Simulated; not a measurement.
# Charge state +1 of V_O (site 1) in HfO2 (P2_1/c), part 2 of 2

How does the lattice of HfO2 (P2_1/c) respond to V_O (site 1) at charge +1, and which states lie at the filling edge? The model is a cell of 48 host atoms with 1 O taken out.

Plane-wave PAW DFT, r2SCAN; relaxation and single points of a defect supercell at fixed charge in a uniform background.

So far: Set-up; Relaxing the atoms, r2SCAN.

## 2. Relaxing the atoms, r2SCAN (continued)

Level of this step: plane-wave PAW DFT, r2SCAN; relaxation of all atoms of a defect supercell at fixed charge in a uniform background; PAW set soft_1.

Relaxation path:

```
step  energy less that of the first step (eV)  largest force component (eV/Å)
   1                                   0.0000                          2.3779
   2                                  -0.7727                          1.8221
   3                                  -1.4902                          0.1764
   4                                  -1.5039                          0.0503
   5                                  -1.5049                          0.0085
```

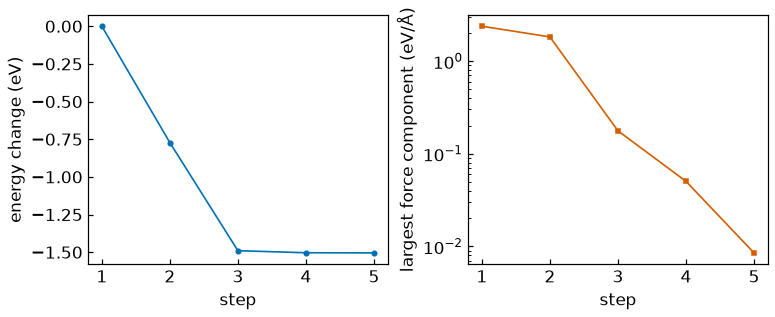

Energy and largest force along the relaxation.

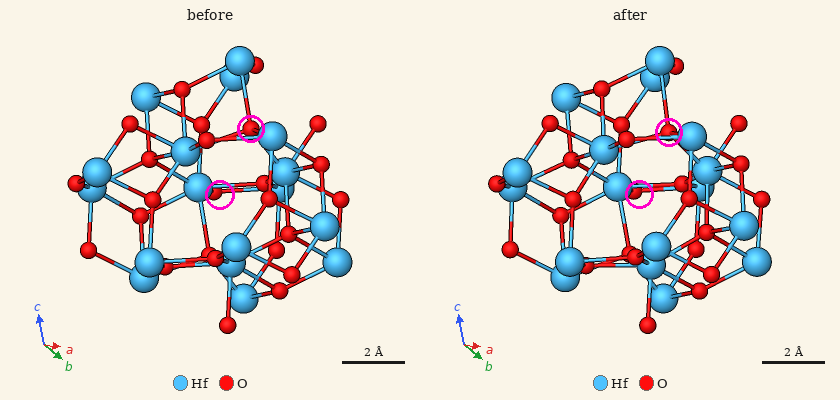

Before and after: the atoms that start within 5 Å of the centre. O24, which moves most, is ringed if it is among them. A ring with no atom in it marks the empty centre.

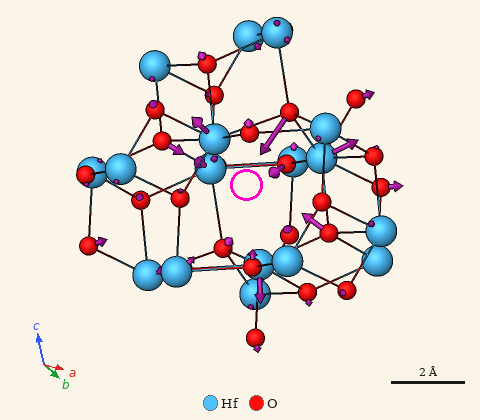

Displacements in the relaxation from the typed sites near the centre, exaggerated, the mean shift taken out; the longest in the cell stands for 0.14 Å. A ring marks the centre wherever it is empty.

The atoms that moved most (Å, from the sites as typed, ahead of the random displacement, the mean shift of all atoms taken out):

```
atom      dx      dy      dz  length
 O24  -0.045  -0.134  -0.024   0.144
 Hf8   0.055   0.044   0.059   0.092
 O43  -0.082   0.005  -0.032   0.089
Hf15  -0.028   0.050  -0.067   0.088
 Hf3  -0.048  -0.058   0.036   0.083
 O20   0.023   0.006  -0.079   0.082
Hf10   0.052  -0.033  -0.032   0.069
 O17  -0.017   0.002   0.058   0.060
```

The largest force component ends at 0.0085 eV/Å, within the tolerance of 0.02 eV/Å. The energy fell by 1.50 eV, counted from the randomly displaced start.

The atoms nearest to the centre after the run:

```
atom  distance (Å)
Hf10         2.225
Hf15         2.231
 Hf3         2.318
 Hf8         2.343
 O24         2.435
 O43         2.443
 O20         2.570
 O17         2.587
```

## 3. Single point on the relaxed structure

Defect states can disperse in a cell of this size, so the energy is taken again at a 2×2×2 shifted mesh, on the relaxed structure. This run also reports how far each state near the gap is spread, and the spin density at the nuclei.

The sampling is now a 2×2×2 shifted mesh.

File qp1_M1.point/input.yaml:

```yaml
crystal:
  checkpoint: "../qp1_M1.relax.run"
  host: checkpoint
total_charge: 1
basis:
  ecutwfc: 500
  xc_grid: 2
hamiltonian:
  xc: r2scan
  pseudopotentials: { kind: paw, paw: { folder: soft_1 } }
kpoints:
  mp_grid: { grid: [2, 2, 2], shift: [0.5, 0.5, 0.5] }
magnetization:
  spin_polarized: true
  initial_magnetization: 1
  spin_locking: { lock_magnetization: hard }
scf:
  occupations: { method: fermi_dirac, width: 0.01 }
  max_iter: 80
output:
  forces: true
  eigenvalues: true
  charged_corrections:
    epsilon: [[5.04, 0.0, 0.14], [0.0, 5.07, 0.0], [0.14, 0.0, 4.75]]
    static_epsilon: [[20.65, 0.0, 1.35], [0.0, 18.84, 0.0], [1.35, 0.0, 15.26]]
    defect_position: [0.618025, 0.46321, 0.602813]
  eigenstates: { localisation: true }
  populations: true
  efg: {}
checkpoint:
  read: "../qp1_M1.relax.run"
  write: "../qp1_M1.point.run"
  compress: false
  write_wavefunctions: false
  write_every: 100000
```

The run is started by

```console
$ dft run input.yaml --threads 4 --pin off --max-ram 15073MiB --backend cpu --events-out ev --progress --plain --runs-dir out
```

Numbers of over 12 decimals in the logs are rounded to 6 here.

The program printed:

```text
[...]
crystal.checkpoint: the structure is that of <dir>, a `relax` run, at its step 5: its result, under r2scan at a charge of 1 e; 47 atoms read, 0 with a starting moment; crystal.structure_sha256 for this input is
Hf: output.efg is read without spin–orbit coupling, which moves field gradients at and beside such atoms by some per cent and up to a factor of two; PAW files take it under magnetization.noncollinear and magnetization.spin_orbit
[...]
Crystal: 47 atoms, lattice volume = 553.827 Å³
Basis set: ecut = 500 eV, 14069 PW (Γ), exchange–correlation on 144×128×144 points (8 copies of the dense FFT grid, shifted against one another)
Bands: 362, of which v1, the nominal top of the filled ones, is band 301 counted from 1 (300 counted from 0)
Symmetry: 1 space group operations
[...]
k-points: 4 of 8 (time reversal used)
[...]
Stability of the state it starts from, as read at its close in the collinear treatment: not read, because the mixer in use, unlike msr1, does not test its closes by its own steps (another_mixer); its run was given moments
Starting moments: Σ|m| = 1 μB on 47 of 47 sites; this step starts from the density that it was given
[...]
SCF iter   8: F=-269477.267667 eV  HF=-269477.267667 eV  |F-HF|=2.39e-9  |Δ(HF+E_count)|=   2.74e-9  Δρ=8.81e-7 (↑8.79e-7 ↓8.81e-7)  dr2=1.13e-8  dr2_τ=1.46e-10  dr2_m=9.73e-11  M=1.000 μB ∫|m|=1.050 μB  ethr=9.41e-12  ⟨swp⟩=3.0  Hψ=7736  notcnv=0
SCF 1 converged in 8 iterations: F = -269477.267667 eV  dr2 = 1.13e-8
[...]
this state was not tested for a lower state beside it, because the mixer in use, unlike msr1, does not test its closes by its own steps (another_mixer; see scf.mixing.algorithm and scf.lower_state_search)
SCF converged after 8 iterations
Magnetization: 1.0000 μB (301.0000 up, 300.0000 down)
Absolute magnetization: 1.0491 μB (∫|ρ↑−ρ↓|, with the PAW one-centre terms)
[...]
Per-site moments (μB) at R_I (Å): [(0.00092955, 0.837429), (0.00115591, 0.840372), (0.017048, 0.817228), [... 44 left out ...]
Free energy (F): -269477.267667 eV
[...]
Internal energy: -269477.267667 eV  (E = F + TS)
E sigma→0 (E₀):  -269477.267667 eV
Fermi energy:    15.322523 (↑ 15.863178, ↓ 14.201527) eV
[...]
--- Forces (eV/Å), atoms counted from 1 ---
  atom   1  Hf    -0.01086604    -0.01306202     0.01076773
  atom   2  Hf    -0.00693479    -0.00369250    -0.01434847
  atom   3  Hf     0.00359236    -0.00582089     0.00657886
  [... 4 atoms left out ...]
  atom   8  Hf     0.00258684     0.00614737     0.00853387
  [... 1 atom left out ...]
  atom  10  Hf     0.03074257    -0.00911099    -0.00472984
  [... 4 atoms left out ...]
  atom  15  Hf    -0.00113588     0.00770420    -0.00488686
  [... 1 atom left out ...]
  atom  17  O     -0.01036519    -0.00326928     0.00442819
  [... 2 atoms left out ...]
  atom  20  O     -0.00694023    -0.00235782    -0.01872114
  [... 1 atom left out ...]
  atom  22  O     -0.02838598     0.00124053    -0.00842894
  [... 1 atom left out ...]
  atom  24  O     -0.01578908    -0.01728038    -0.00758556
  [... 7 atoms left out ...]
  atom  32  O     -0.00304441     0.01486187     0.01630939
  [... 10 atoms left out ...]
  atom  43  O     -0.00227730    -0.00637413    -0.00929916
  [... 4 atoms left out ...]
  max |Σ_I F_I| component: 1.10e-3 eV/Å
--- PAW observables at the nuclei: V_zz in 10²¹ V/m², potentials from the cell's mean, atoms counted from 1 ---
  [... 4 lines on atoms farther from the defect left out ...]
  atom   3  Hf V_zz =   +27.990843   η = 0.3731   by run symmetry: allowed
            electrostatic potential = -14184.975900 V   contact ρ = 8672083.646528 e/Å³   contact ρ_s (e/Å³): all electrons +1.458712, valence +1.369349
  [... 8 lines on atoms farther from the defect left out ...]
  atom   8  Hf V_zz =   +16.368449   η = 0.7696   by run symmetry: allowed
[...]
atom  10  Hf V_zz =   +30.110004   η = 0.4330   by run symmetry: allowed
[...]
atom  15  Hf V_zz =   +29.514533   η = 0.6258   by run symmetry: allowed
[...]
atom  17  O  V_zz =    +1.625796   η = 0.2573   by run symmetry: allowed
[...]
atom  20  O  V_zz =    +1.451672   η = 0.3003   by run symmetry: allowed
[...]
atom  22  O  V_zz =    -1.890322   η = 0.6967   by run symmetry: allowed
[...]
atom  24  O  V_zz =    +1.601517   η = 0.8707   by run symmetry: allowed
[...]
atom  32  O  V_zz =    +0.902033   η = 0.6510   by run symmetry: allowed
[...]
atom  43  O  V_zz =    +2.433785   η = 0.9255   by run symmetry: allowed
[...]
F Makov-Payne    = n/a  (the rows are of the electrons' constant alone; dft place-levels tells what screens the charge)
[...]
--- Band table (eV; the first three rows and the last of 8) ---
[...]
[... further k-points left out ...]
--- Löwdin populations: 47 sites ---
  site symbol       q [e]    m [muB]
     0     Hf     24.4662     0.0044
     1     Hf     24.4675     0.0039
     2     Hf     24.5563     0.1326
  [... 4 atoms left out ...]
     7     Hf     24.5615     0.1377
  [... 1 atom left out ...]
     9     Hf     24.5920     0.2291
  [... 4 atoms left out ...]
    14     Hf     24.5765     0.2096
  [... 1 atom left out ...]
    16      O      6.7194     0.0093
  [... 2 atoms left out ...]
    19      O      6.7252     0.0088
  [... 1 atom left out ...]
    21      O      6.7156     0.0088
  [... 1 atom left out ...]
    23      O      6.7248     0.0165
  [... 7 atoms left out ...]
    31      O      6.6711     0.0087
  [... 10 atoms left out ...]
    42      O      6.6770     0.0246
  [... 4 atoms left out ...]
  spilling = 0.002770 (of n_electrons = 601.000000)
```

Run time: 3.8 min. Hardware: 4 threads of Arm Neoverse V2, shared host; peak memory 5.3 GiB.

Under r2SCAN at a 2×2×2 shifted mesh the largest force component on this structure is 0.03 eV/Å.

States next to the filling edge at the first k-point, on the run's own zero (eigenstates.tsv). The participation number counts the atoms that a state is spread over, of 47; bands count from 0.

```
spin  band  energy (eV)  occupation  participation  largest share on  share
down   294       11.809        1.00           27.3               O29   0.07
down   295       11.852        1.00           30.0               O37   0.06
down   296       12.032        1.00           19.6               O41   0.09
down   297       12.072        1.00           15.7               O42   0.13
down   298       12.109        1.00           18.8               O41   0.09
down   299       12.129        1.00           15.4               O37   0.14
down   300       16.074        0.00           10.0              Hf10   0.18
down   301       17.294        0.00           32.5              Hf15   0.07
down   302       17.369        0.00           32.9              Hf15   0.06
down   303       17.560        0.00           26.3              Hf10   0.08
down   304       17.689        0.00           28.3              Hf15   0.08
  up   295       11.845        1.00           29.7               O37   0.07
  up   296       12.024        1.00           19.9               O41   0.09
  up   297       12.062        1.00           15.7               O42   0.13
  up   298       12.098        1.00           18.2               O41   0.11
  up   299       12.121        1.00           14.4               O37   0.14
  up   300       14.626        1.00           10.4              Hf10   0.18
  up   301       17.204        0.00           22.0              Hf15   0.12
  up   302       17.345        0.00           33.0              Hf15   0.06
  up   303       17.469        0.00           27.3               Hf3   0.09
  up   304       17.629        0.00           23.5              Hf15   0.13
  up   305       17.740        0.00           28.0               Hf9   0.07
```

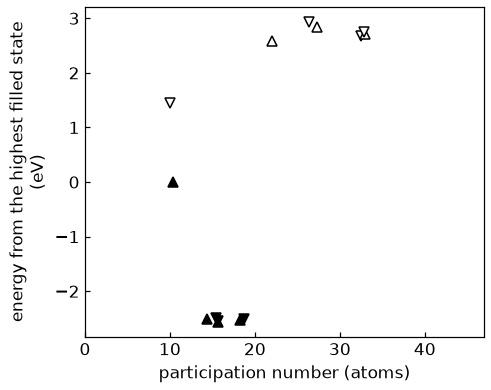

States next to the filling edge at the first k-point: energy against spread. Filled marks are occupied, open marks empty; triangles up and down are the spins.

Under r2SCAN at the first k-point of a 2×2×2 shifted mesh, the highest filled state is spin up, spread over 10 of 47 atoms, and the lowest empty one, 1.45 eV above it, is spin down, spread over 10 of 47 atoms.

Valence electrons by atom (Löwdin), nearest atoms first, with the excess over far atoms of the same element, which can also hold differences between inequivalent host sites (the log counts sites from 0):

```
atom  distance from the centre (Å)  electrons  excess
Hf10                          2.22     24.592   0.123
Hf15                          2.23     24.576   0.107
 Hf3                          2.32     24.556   0.087
 Hf8                          2.34     24.561   0.092
 O24                          2.44      6.725   0.035
 O43                          2.44      6.677  -0.013
 O20                          2.57      6.725   0.035
 O17                          2.59      6.719   0.030
```

The largest moments in the atoms' spheres: Hf10 0.04, Hf15 0.03, O43 0.03, O24 0.02, Hf8 0.02, Hf3 0.02 μB.

Contact couplings A = (2/3) μ0 ge μB gN μN ρs / (2S h), for each element's most abundant magnetic isotope:

```
atom  isotope  distance from the centre (Å)  contact spin density (e/Å³)  A (MHz)
Hf15    177Hf                          2.23                         3.01     80.8
Hf10    177Hf                          2.22                         2.53     68.1
 Hf3    177Hf                          2.32                         1.46     39.2
 Hf4    177Hf                          4.48                        0.747     20.1
 O24      17O                          2.44                        0.210    -18.9
 O43      17O                          2.44                        0.188    -16.9
 O17      17O                          2.59                        0.160    -14.3
 O46      17O                          4.28                        0.122    -10.9
 O22      17O                          2.68                       0.0987     -8.9
 O20      17O                          2.57                       0.0965     -8.7
```

From the caveats of place-levels on the r2SCAN run of this state at a 2×2×2 shifted mesh, each cut to its opening words:

- charge +1 (1 μB): its displacements don't fall off away from the defect: farther atoms stand 0.019 Å off the host's places
- charge +1 (1 μB): flagged: stability check not made

## 4. Outcome

```json
{
 "charge": "+1",
 "total moment": "1.00 μB, locked in the input",
 "energy gained in the first finished relaxation of this state as set up": "1.50 eV, from the randomly displaced start",
 "largest displacement from the ideal sites": "0.14 Å",
 "atoms nearest to the centre": "Hf 2.22, Hf 2.23, Hf 2.32, Hf 2.34, O 2.44, O 2.44 Å",
 "correction by place-levels, image charge and alignment (r2SCAN)": "-0.06 eV",
 "highest filled state at the first k-point": "spin up, spread over 10 of 47 atoms",
 "lowest empty state at the first k-point": "1.45 eV above it, spin down, spread over 10 of 47 atoms",
 "largest contact hyperfine coupling": "81 MHz (177Hf, Hf15)"
}
```

In words: At charge +1 the cell relaxes by 1.50 eV from its start (a figure that depends in part on that start) in its first finished relaxation; after the last one (r2SCAN) atoms stand up to 0.14 Å from the ideal sites; at the first k-point the highest filled state is spread over 10 of 47 atoms and the lowest empty one lies 1.45 eV above it. place-levels (r2SCAN) holds charge +1 at 1 μB, and puts (+2/+1) at 2.58 eV and (+1/0) at 2.95 eV above the valence top, with a gap of 4.60 eV. The energy fell by 1.505 eV from the randomly displaced start; against the sites as typed, O24 ends farthest off, by 0.14 Å, once the mean shift is taken out. Against a neutral run at the same places, place-levels reads the difference in charge as narrow (0.89 Å where it is widest against the cell, wide from 1.17 Å); the carrier so read can be that of either run. Keep in mind: the images are only 8.5 Å apart; r2SCAN makes the gap too small and tends to spread out bound carriers; spin–orbit coupling, which can matter with heavy atoms, is left out.

[Logs are printed without paths, hosts, clocks, repeated set-up lines and the standing remarks that a program may print on its own settings, such as how far it seeks lower states.]

[Hosts, paths, dates, database ids (printed as entryN), source tags and the programs' standing remarks are cut or masked in the printed files.]

[A defect's name tells the site on which it was built; relaxed atoms can leave that site.]

[For some hosts the program warned that the k-mesh of the response run may be too coarse for force constants and the static dielectric constant; such warnings are not shown here.]
